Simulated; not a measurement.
**MgO: molecular dynamics (part 1 of 4)**

System: MgO (slab, 24 atoms in the cell).
Method: DFT LDA, scalar-relativistic, plane waves, PAW, PAW set soft_1, no spin polarisation.

The structure derives from an entry of the Crystallography Open Database. One setting was made poor on purpose. The input holds or restrains some coordinates. It belongs to a series of runs on one base structure; here: dynamics from the last frame of the run before. Figures and captions count atoms from 1; the log counts them from 0 in places.

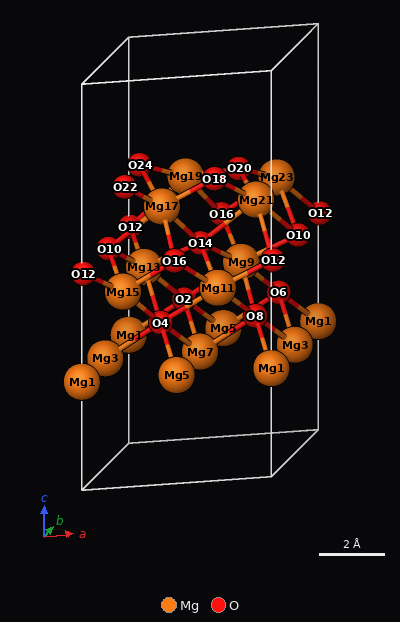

*The starting structure (ball-and-stick view of the cell of the calculation, with the vacuum cut short, seen slightly off an axis; atoms are numbered from 1 in the order of the input). An atom can appear more than once, as a periodic image.*

**Input**
```yaml
crystal:
  lattice:
    - [6.101059, 0.0, 0.0]
    - [3.050529, 5.283672, 0.0]
    - [0.0, 0.0, 19.226867]
  atoms:
    - { symbol: Mg, position: [0.0, 0.0, 0.0520106] }
    - { symbol: O, position: [0.33333334, 0.83333338, 0.1167831] }
    - { symbol: Mg, position: [1.0e-08, 0.50000002, 0.0520106] }
    - { symbol: O, position: [0.33333333, 0.33333336, 0.1167831] }
    - { symbol: Mg, position: [0.49999998, 3.0e-08, 0.0520106] }
    - { symbol: O, position: [0.83333332, 0.83333341, 0.1167831] }
    - { symbol: Mg, position: [0.49999999, 0.50000004, 0.0520106] }
    - { symbol: O, position: [0.83333331, 0.33333339, 0.1167831] }
    - { symbol: Mg, position: [0.68348489, 0.63423133, 0.18631204] }
    - { symbol: O, position: [1.014027, 0.51335827, 0.23269976] }
    - { symbol: Mg, position: [0.68174253, 0.14665656, 0.18123553] }
    - { symbol: O, position: [1.00289107, 0.02002653, 0.22997921] }
    - { symbol: Mg, position: [0.16105622, 0.67500145, 0.18643135] }
    - { symbol: O, position: [0.5124439, 0.45442588, 0.2355462] }
    - { symbol: Mg, position: [0.17085843, 0.18735302, 0.18320436] }
    - { symbol: O, position: [0.48701422, 0.00777528, 0.24117523] }
    - { symbol: Mg, position: [0.3464864, 0.3087432, 0.31098054] }
    - { symbol: O, position: [0.65888185, 0.16499535, 0.36123425] }
    - { symbol: Mg, position: [0.33929875, 0.84127795, 0.31952388] }
    - { symbol: O, position: [0.66493854, 0.66025873, 0.33936849] }
    - { symbol: Mg, position: [0.83959153, 0.32256123, 0.31028506] }
    - { symbol: O, position: [0.18674987, 0.15769761, 0.35886949] }
    - { symbol: Mg, position: [0.82082401, 0.83776946, 0.30732914] }
    - { symbol: O, position: [0.12679301, 0.71803733, 0.35314678] }
basis:
  ecutwfc: 420.0
kpoints:
  mp_grid: { grid: [2, 2, 1] }
hamiltonian:
  xc: lda
  pseudopotentials: { kind: paw, paw: { folder: soft_1 } }
scf:
  occupations: { method: fermi_dirac, width: 0.02 }
  lower_state_search: "off"
  max_iter: 66
md:
  timestep: 1
  n_steps: 130
  ensemble: nvt_nose_hoover
  temperature: 2400.0
  initial_velocities: maxwell_boltzmann
  seed: 681808
  nose_hoover: { tau: 10.0, chain_length: 1 }
  constraints: [{ sites: [0, 1, 2, 3, 4, 5, 6, 7] }]
```

Machine: 2 threads of Intel Xeon @ 2.80GHz (Skylake/Cascade Lake), 24 GiB of memory available, shared host.

Launched with:
```bash
dft run input.yaml --threads 2 --pin off --max-ram 5120MiB --backend cpu --events-out ev --progress --plain --runs-dir out
```

**Output**
```
Warning: md: disabling space-group detection — thermal motion breaks the input geometry's symmetry, so no spatial operation reduces the k-mesh or symmetrises the density; time reversal is kept, so that k and −k are solved as one point where they differ and the mesh holds both, and exact exchange and, on two spinor components, a DFT+U term hold to it where the run has them: on two components no moment then forms, and a state that bears one, which a typed moment (crystal.atoms[].spin; refused beside efield: under a hybrid functional) reaches, can lie lower, under hf by electronvolts; crystal.symmetry.detect: false (a key that needs symmetry detection or time reversal refuses this as the deck is read) with time_reversal: false beside it drops time reversal too
Warning: [file] the record states the generating functional pbe (its physics header spells it `PBE`), which answers neither for hamiltonian.xc's functional nor for the lda family's — results may be inconsistent (PPs are generated against a specific XC)
Warning: [file] the record states the generating functional pbe (its physics header spells it `PBE`), which answers neither for hamiltonian.xc's functional nor for the lda family's — results may be inconsistent (PPs are generated against a specific XC)
Engine: dft, x86_64-unknown-linux-gnu
Pseudopotentials: kind: paw
Pseudopotential: Mg, paw, valence charge 10, recommended cutoff 420 eV (normal), [file]
Pseudopotential: O, paw, valence charge 6, recommended cutoff 420 eV (normal), [file]
Functional definition: SPW92
  exchange = slater_x
  correlation = pw_c
Crystal: 24 atoms, lattice volume = 619.797 Å³
Basis set: ecut = 420 eV, 12095 PW (Γ)
Bands: 120, of which v1, the nominal top of the filled ones, is band 96 counted from 1 (95 counted from 0)
Symmetry: 1 space group operations
k-points: 4
Non-local potential: Mg, projectors of the file, l = 0: 3, l = 1: 2, l = 2: 1
Non-local potential: O, projectors of the file, l = 0: 2, l = 1: 2, l = 2: 1
PAW form: soft (Blöchl's): semilocal exchange-correlation on the pseudo side does not see the compensation charge
PAW frozen core: Mg, regenerated for the run's functional, and the local potential with it (the file was generated under x = pbe(κ = 0.804, μ = 0.2195149727645171), c = pbe(β = 0.06672455060314922))
PAW frozen core: O, regenerated for the run's functional, and the local potential with it (the file was generated under x = pbe(κ = 0.804, μ = 0.2195149727645171), c = pbe(β = 0.06672455060314922))
PAW one-centre angular grid: Mg, 110 points (default); XC on 64 Gauss nodes
PAW one-centre angular grid: O, 110 points (default); XC on 64 Gauss nodes
Initial density: superposition of atomic densities (neutral atoms: chi_scale 0, normalization atom)
Initial wavefunctions: pseudopotential atomic-orbital guess
Functional: x = slater, c = lda
SCF iter   1: F=—  HF=-29533.449455 eV  |F-HF|=—  |Δ(HF+E_count)|=         —  Δρ=1.09e-1  dr2=2.01e2  ethr=3.10e-3  ⟨swp⟩=8.0  Hψ=2112  notcnv=0  defer=55
preconditioner: auto → Resta (q_TF=auto, 2.244 Å⁻¹)  ε∞=1.9  [insulator: Δε(μ)=4.191 eV  Ē_g=15.830 eV  σ=0.020 eV  W_gap=1.00  n_scr=108 (ndim 8)  ℏωp=14.6 eV  f_vac=0.526  D(μ)=0.00/eV (n_scr^D=0)  ε∞_Penn≈1.9  vacuum switching on, ρ_ref=1.8e-2 e/Å³]
SCF iter   2: F=—  HF=-29710.289468 eV  |F-HF|=—  |Δ(HF+E_count)|=    1.77e2  Δρ=2.81e-1  dr2=6.05e3  ethr=3.10e-3  ⟨swp⟩=11.2  Hψ=2661  notcnv=0  defer=80  recentre
preconditioner: auto → LDOS  [metal: Δε(μ)=0.003 eV  Ē_g=11.320 eV  σ=0.020 eV  W_gap=0.04  n_scr=108 (ndim 8)  ℏωp=14.0 eV  f_vac=0.548  D(μ)=12.83/eV (n_scr^D=64)  β→1.0]
SCF iter   3: F=—  HF=-29523.074055 eV  |F-HF|=—  |Δ(HF+E_count)|=    1.87e2  Δρ=8.19e-2  dr2=1.64e2  ethr=3.10e-3  ⟨swp⟩=6.5  Hψ=1720  notcnv=0  defer=72
SCF iter   4: F=—  HF=-29506.949362 eV  |F-HF|=—  |Δ(HF+E_count)|=    1.61e1  Δρ=5.17e-2  dr2=1.14e2  ethr=3.10e-3  ⟨swp⟩=3.2  Hψ=760  notcnv=0  defer=75
SCF iter   5: F=—  HF=-29499.704400 eV  |F-HF|=—  |Δ(HF+E_count)|=    7.24e0  Δρ=5.34e-2  dr2=4.69e1  ethr=3.10e-3  ⟨swp⟩=3.0  Hψ=776  notcnv=0  defer=76
SCF iter   6: F=—  HF=-29498.690178 eV  |F-HF|=—  |Δ(HF+E_count)|=    1.01e0  Δρ=3.75e-2  dr2=1.69e1  ethr=3.10e-3  ⟨swp⟩=4.0  Hψ=598  notcnv=0  defer=64
SCF iter   7: F=—  HF=-29498.937906 eV  |F-HF|=—  |Δ(HF+E_count)|=   2.48e-1  Δρ=5.35e-2  dr2=2.75e1  ethr=3.10e-3  ⟨swp⟩=3.0  Hψ=503  notcnv=0  defer=64
SCF iter   8: F=—  HF=-29498.086858 eV  |F-HF|=—  |Δ(HF+E_count)|=   8.51e-1  Δρ=2.82e-2  dr2=1.17e1  ethr=3.10e-3  ⟨swp⟩=2.0  Hψ=556  notcnv=0  defer=64
SCF iter   9: F=—  HF=-29497.821751 eV  |F-HF|=—  |Δ(HF+E_count)|=   2.65e-1  Δρ=1.73e-2  dr2=4.74e0  ethr=3.10e-3  ⟨swp⟩=1.0  Hψ=416  notcnv=0  defer=64
SCF iter  10: F=—  HF=-29497.550630 eV  |F-HF|=—  |Δ(HF+E_count)|=   2.71e-1  Δρ=1.84e-2  dr2=5.49e0  ethr=2.47e-3  ⟨swp⟩=1.0  Hψ=552  notcnv=0  defer=64
SCF iter  11: F=—  HF=-29497.398033 eV  |F-HF|=—  |Δ(HF+E_count)|=   1.53e-1  Δρ=1.30e-2  dr2=2.48e0  ethr=2.47e-3  ⟨swp⟩=1.0  Hψ=416  notcnv=0  defer=64
SCF iter  12: F=—  HF=-29497.522589 eV  |F-HF|=—  |Δ(HF+E_count)|=   1.25e-1  Δρ=2.33e-2  dr2=2.29e1  ethr=1.29e-3  ⟨swp⟩=2.0  Hψ=620  notcnv=0  defer=64  recentre
SCF iter  13: F=—  HF=-29497.352500 eV  |F-HF|=—  |Δ(HF+E_count)|=   1.70e-1  Δρ=1.53e-2  dr2=2.33e0  ethr=1.29e-3  ⟨swp⟩=1.2  Hψ=418  notcnv=0  defer=64
SCF iter  14: F=—  HF=-29497.322467 eV  |F-HF|=—  |Δ(HF+E_count)|=   3.00e-2  Δρ=7.28e-3  dr2=5.68e-1  ethr=1.21e-3  ⟨swp⟩=1.0  Hψ=552  notcnv=0  defer=64
SCF iter  15: F=—  HF=-29497.307983 eV  |F-HF|=—  |Δ(HF+E_count)|=   1.45e-2  Δρ=8.15e-3  dr2=7.29e-1  ethr=2.96e-4  ⟨swp⟩=1.2  Hψ=432  notcnv=0  defer=64
SCF iter  16: F=—  HF=-29497.302850 eV  |F-HF|=—  |Δ(HF+E_count)|=   5.13e-3  Δρ=5.88e-3  dr2=1.37e0  ethr=2.96e-4  ⟨swp⟩=2.0  Hψ=421  notcnv=0  defer=64
SCF iter  17: F=—  HF=-29497.294376 eV  |F-HF|=—  |Δ(HF+E_count)|=   8.47e-3  Δρ=3.13e-3  dr2=4.00e-1  ethr=2.96e-4  ⟨swp⟩=1.0  Hψ=416  notcnv=0  defer=64
SCF iter  18: F=—  HF=-29497.291244 eV  |F-HF|=—  |Δ(HF+E_count)|=   3.13e-3  Δρ=1.46e-3  dr2=8.24e-2  ethr=2.08e-4  ⟨swp⟩=1.2  Hψ=417  notcnv=0  defer=64
SCF iter  19: F=—  HF=-29497.290232 eV  |F-HF|=—  |Δ(HF+E_count)|=   1.01e-3  Δρ=9.26e-4  dr2=7.29e-3  ethr=4.29e-5  ⟨swp⟩=2.0  Hψ=466  notcnv=0  defer=64
SCF iter  20: F=—  HF=-29497.290158 eV  |F-HF|=—  |Δ(HF+E_count)|=   7.41e-5  Δρ=7.88e-4  dr2=4.81e-3  ethr=3.80e-6  ⟨swp⟩=1.5  Hψ=454  notcnv=0  defer=64
SCF iter  21: F=—  HF=-29497.289998 eV  |F-HF|=—  |Δ(HF+E_count)|=   1.60e-4  Δρ=6.66e-4  dr2=3.75e-3  ethr=2.51e-6  ⟨swp⟩=1.5  Hψ=418  notcnv=0  defer=64
SCF iter  22: F=—  HF=-29497.289890 eV  |F-HF|=—  |Δ(HF+E_count)|=   1.07e-4  Δρ=5.14e-4  dr2=2.18e-3  ethr=1.95e-6  ⟨swp⟩=1.5  Hψ=418  notcnv=0  defer=64
SCF iter  23: F=—  HF=-29497.289905 eV  |F-HF|=—  |Δ(HF+E_count)|=   1.50e-5  Δρ=3.26e-4  dr2=8.12e-4  ethr=1.14e-6  ⟨swp⟩=1.5  Hψ=457  notcnv=0  defer=64
SCF iter  24: F=—  HF=-29497.289944 eV  |F-HF|=—  |Δ(HF+E_count)|=   3.89e-5  Δρ=2.06e-4  dr2=2.99e-4  ethr=4.23e-7  ⟨swp⟩=1.5  Hψ=474  notcnv=0  defer=64
SCF iter  25: F=—  HF=-29497.289974 eV  |F-HF|=—  |Δ(HF+E_count)|=   2.97e-5  Δρ=1.40e-4  dr2=1.38e-4  ethr=1.56e-7  ⟨swp⟩=1.8  Hψ=440  notcnv=0  defer=64
SCF iter  26: F=—  HF=-29497.289976 eV  |F-HF|=—  |Δ(HF+E_count)|=   2.01e-6  Δρ=1.37e-4  dr2=1.35e-4  ethr=7.20e-8  ⟨swp⟩=1.5  Hψ=422  notcnv=0  defer=64
SCF iter  27: F=—  HF=-29497.289971 eV  |F-HF|=—  |Δ(HF+E_count)|=   5.33e-6  Δρ=1.10e-4  dr2=8.58e-5  ethr=7.01e-8  ⟨swp⟩=1.0  Hψ=416  notcnv=0  defer=64
SCF iter  28: F=—  HF=-29497.289986 eV  |F-HF|=—  |Δ(HF+E_count)|=   1.54e-5  Δρ=6.75e-5  dr2=3.22e-5  ethr=4.47e-8  ⟨swp⟩=1.5  Hψ=421  notcnv=0  defer=64
SCF iter  29: F=—  HF=-29497.289984 eV  |F-HF|=—  |Δ(HF+E_count)|=   1.58e-6  Δρ=5.75e-5  dr2=2.11e-5  ethr=1.67e-8  ⟨swp⟩=1.5  Hψ=455  notcnv=0  defer=64
SCF iter  30: F=—  HF=-29497.290185 eV  |F-HF|=—  |Δ(HF+E_count)|=   2.00e-4  Δρ=3.62e-5  dr2=1.05e-5  ethr=1.10e-8  ⟨swp⟩=1.2  Hψ=467  notcnv=0  defer=64
SCF iter  31: F=—  HF=-29497.290183 eV  |F-HF|=—  |Δ(HF+E_count)|=   1.72e-6  Δρ=2.52e-5  dr2=6.66e-6  ethr=5.48e-9  ⟨swp⟩=1.8  Hψ=438  notcnv=0  defer=64
SCF iter  32: F=—  HF=-29497.290184 eV  |F-HF|=—  |Δ(HF+E_count)|=   1.05e-6  Δρ=1.87e-5  dr2=3.44e-6  ethr=3.47e-9  ⟨swp⟩=1.2  Hψ=434  notcnv=0  defer=64
[...]
  greatest PAW one-centre occupation: 1.001 electrons in one spin orbital (limit 2), on the Mg atom at site 18 (counted from 0), in its partial waves of l = 1
md step     0: t =     0.00 fs  T =  2400.0 K  F+E_penalty+E_count = -29497.29018609 eV  E_kin = 4.963584 eV  conserved = -29492.32660213 eV  (41 SCF iters)
Initial density: handed on by an earlier stage of this run
Initial wavefunctions: those handed on with the density
preconditioner: auto → LDOS  [metal: Δε(μ)=0.007 eV  Ē_g=12.149 eV  σ=0.020 eV  W_gap=0.09  n_scr=108 (ndim 8)  ℏωp=14.6 eV  f_vac=0.533  D(μ)=50.02/eV (n_scr^D=598)  β→1.0]
md step     1: t =     1.00 fs  T =  2386.3 K  F+E_penalty+E_count = -29497.26173434 eV  E_kin = 4.935264 eV  conserved = -29492.32654111 eV  (28 SCF iters)
[... from here on the SCF iterations and repeated set-up lines of each step are left out, up to the last step ...]
md step     2: t =     2.00 fs  T =  2354.8 K  F+E_penalty+E_count = -29497.19572926 eV  E_kin = 4.870154 eV  conserved = -29492.32636481 eV  (28 SCF iters)
md step     3: t =     3.00 fs  T =  2307.7 K  F+E_penalty+E_count = -29497.09528637 eV  E_kin = 4.772592 eV  conserved = -29492.32608141 eV  (29 SCF iters)
md step     4: t =     4.00 fs  T =  2247.9 K  F+E_penalty+E_count = -29496.96519271 eV  E_kin = 4.649098 eV  conserved = -29492.32569940 eV  (29 SCF iters)
md step     5: t =     5.00 fs  T =  2179.7 K  F+E_penalty+E_count = -29496.81167367 eV  E_kin = 4.507910 eV  conserved = -29492.32524549 eV  (11 SCF iters)
md step     6: t =     6.00 fs  T =  2107.4 K  F+E_penalty+E_count = -29496.64195363 eV  E_kin = 4.358338 eV  conserved = -29492.32474389 eV  (11 SCF iters)
md step     7: t =     7.00 fs  T =  2035.7 K  F+E_penalty+E_count = -29496.46376171 eV  E_kin = 4.210074 eV  conserved = -29492.32423713 eV  (12 SCF iters)
md step     8: t =     8.00 fs  T =  1969.2 K  F+E_penalty+E_count = -29496.28475698 eV  E_kin = 4.072528 eV  conserved = -29492.32376281 eV  (9 SCF iters)
md step     9: t =     9.00 fs  T =  1912.0 K  F+E_penalty+E_count = -29496.11196630 eV  E_kin = 3.954232 eV  conserved = -29492.32335531 eV  (8 SCF iters)
md step    10: t =    10.00 fs  T =  1867.5 K  F+E_penalty+E_count = -29495.95125191 eV  E_kin = 3.862346 eV  conserved = -29492.32304499 eV  (25 SCF iters)
md step    11: t =    11.00 fs  T =  1838.5 K  F+E_penalty+E_count = -29495.80688597 eV  E_kin = 3.802318 eV  conserved = -29492.32284805 eV  (11 SCF iters)
md step    12: t =    12.00 fs  T =  1826.6 K  F+E_penalty+E_count = -29495.68127366 eV  E_kin = 3.777679 eV  conserved = -29492.32276761 eV  (11 SCF iters)
md step    13: t =    13.00 fs  T =  1832.6 K  F+E_penalty+E_count = -29495.57493044 eV  E_kin = 3.790085 eV  conserved = -29492.32277649 eV  (9 SCF iters)
md step    14: t =    14.00 fs  T =  1856.6 K  F+E_penalty+E_count = -29495.48683384 eV  E_kin = 3.839645 eV  conserved = -29492.32283708 eV  (9 SCF iters)
md step    15: t =    15.00 fs  T =  1898.0 K  F+E_penalty+E_count = -29495.41492699 eV  E_kin = 3.925360 eV  conserved = -29492.32290386 eV  (9 SCF iters)
md step    16: t =    16.00 fs  T =  1956.1 K  F+E_penalty+E_count = -29495.35672145 eV  E_kin = 4.045606 eV  conserved = -29492.32294141 eV  (8 SCF iters)
md step    17: t =    17.00 fs  T =  2030.1 K  F+E_penalty+E_count = -29495.30984838 eV  E_kin = 4.198550 eV  conserved = -29492.32292375 eV  (10 SCF iters)
md step    18: t =    18.00 fs  T =  2118.9 K  F+E_penalty+E_count = -29495.27239705 eV  E_kin = 4.382292 eV  conserved = -29492.32286011 eV  (9 SCF iters)
md step    19: t =    19.00 fs  T =  2221.6 K  F+E_penalty+E_count = -29495.24294397 eV  E_kin = 4.594727 eV  conserved = -29492.32277065 eV  (10 SCF iters)
md step    20: t =    20.00 fs  T =  2336.9 K  F+E_penalty+E_count = -29495.22037035 eV  E_kin = 4.833141 eV  conserved = -29492.32267993 eV  (28 SCF iters)
md step    21: t =    21.00 fs  T =  2462.9 K  F+E_penalty+E_count = -29495.20349441 eV  E_kin = 5.093593 eV  conserved = -29492.32261895 eV  (8 SCF iters)
md step    22: t =    22.00 fs  T =  2596.6 K  F+E_penalty+E_count = -29495.19066110 eV  E_kin = 5.370263 eV  conserved = -29492.32261375 eV  (8 SCF iters)
md step    23: t =    23.00 fs  T =  2734.3 K  F+E_penalty+E_count = -29495.17941160 eV  E_kin = 5.654936 eV  conserved = -29492.32267645 eV  (9 SCF iters)
md step    24: t =    24.00 fs  T =  2870.6 K  F+E_penalty+E_count = -29495.16632605 eV  E_kin = 5.936792 eV  conserved = -29492.32280341 eV  (9 SCF iters)
md step    25: t =    25.00 fs  T =  2999.1 K  F+E_penalty+E_count = -29495.14708870 eV  E_kin = 6.202644 eV  conserved = -29492.32298109 eV  (9 SCF iters)
md step    26: t =    26.00 fs  T =  3112.8 K  F+E_penalty+E_count = -29495.11676285 eV  E_kin = 6.437707 eV  conserved = -29492.32317852 eV  (8 SCF iters)
md step    27: t =    27.00 fs  T =  3204.2 K  F+E_penalty+E_count = -29495.07029317 eV  E_kin = 6.626899 eV  conserved = -29492.32336377 eV  (6 SCF iters)
md step    28: t =    28.00 fs  T =  3266.9 K  F+E_penalty+E_count = -29495.00313488 eV  E_kin = 6.756548 eV  conserved = -29492.32349940 eV  (8 SCF iters)
md step    29: t =    29.00 fs  T =  3295.8 K  F+E_penalty+E_count = -29494.91198104 eV  E_kin = 6.816261 eV  conserved = -29492.32354887 eV  (8 SCF iters)
md step    30: t =    30.00 fs  T =  3288.2 K  F+E_penalty+E_count = -29494.79539515 eV  E_kin = 6.800535 eV  conserved = -29492.32349513 eV  (20 SCF iters)
md step    31: t =    31.00 fs  T =  3244.3 K  F+E_penalty+E_count = -29494.65414142 eV  E_kin = 6.709670 eV  conserved = -29492.32334131 eV  (9 SCF iters)
md step    32: t =    32.00 fs  T =  3167.0 K  F+E_penalty+E_count = -29494.49115253 eV  E_kin = 6.549764 eV  conserved = -29492.32310475 eV  (9 SCF iters)
md step    33: t =    33.00 fs  T =  3061.6 K  F+E_penalty+E_count = -29494.31113904 eV  E_kin = 6.331784 eV  conserved = -29492.32281799 eV  (8 SCF iters)
md step    34: t =    34.00 fs  T =  2935.0 K  F+E_penalty+E_count = -29494.11994960 eV  E_kin = 6.069993 eV  conserved = -29492.32250482 eV  (8 SCF iters)
md step    35: t =    35.00 fs  T =  2794.8 K  F+E_penalty+E_count = -29493.92395265 eV  E_kin = 5.780174 eV  conserved = -29492.32219955 eV  (8 SCF iters)
```

The LDA dynamics run behind this (24 atoms in its input) took 12 min (wall time) on 2 threads of Intel Xeon at 2.8 GHz (Skylake/Cascade Lake). The machine was shared, so the time is rough. The program was a development build.
